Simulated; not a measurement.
# Electron bands of MoSe₂

MoSe₂ (space group P6₃/mmc, No. 194); a = 3.303 Å and c = 13.680 Å. These bands were taken from an r²SCAN calculation by the program (a plane-wave cutoff of 500 eV and 9 × 9 × 2 k-points). Dots are the computed points. Zero is the top of the valence band.

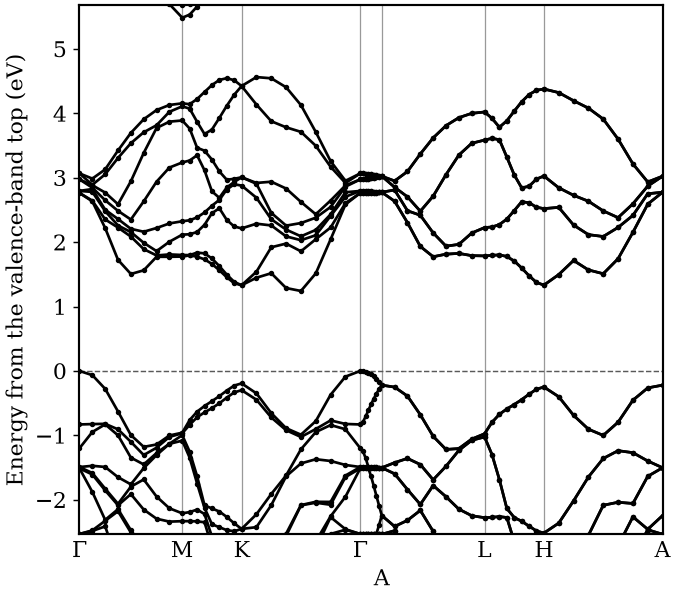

Along this path the valence-band top lies at Γ and the conduction-band bottom between Γ and K (about 50 % of the way from Γ). That makes an indirect gap of 1.24 eV. Vertical transitions start at 1.52 eV, at K. The run leaves out spin–orbit coupling, which splits some of these bands by up to a few tenths of an eV.

Measured cost: 27 s on 4 threads of Intel Xeon at 2.50GHz (Skylake/Cascade Lake), shared host (SCF, dense-mesh levels and bands, from a saved state, r2SCAN, MoSe2, 6 atoms, k-mesh 9×9×2, cutoff 500 eV, dense mesh 12×12×4). The earlier runs whose files it reads are not counted.
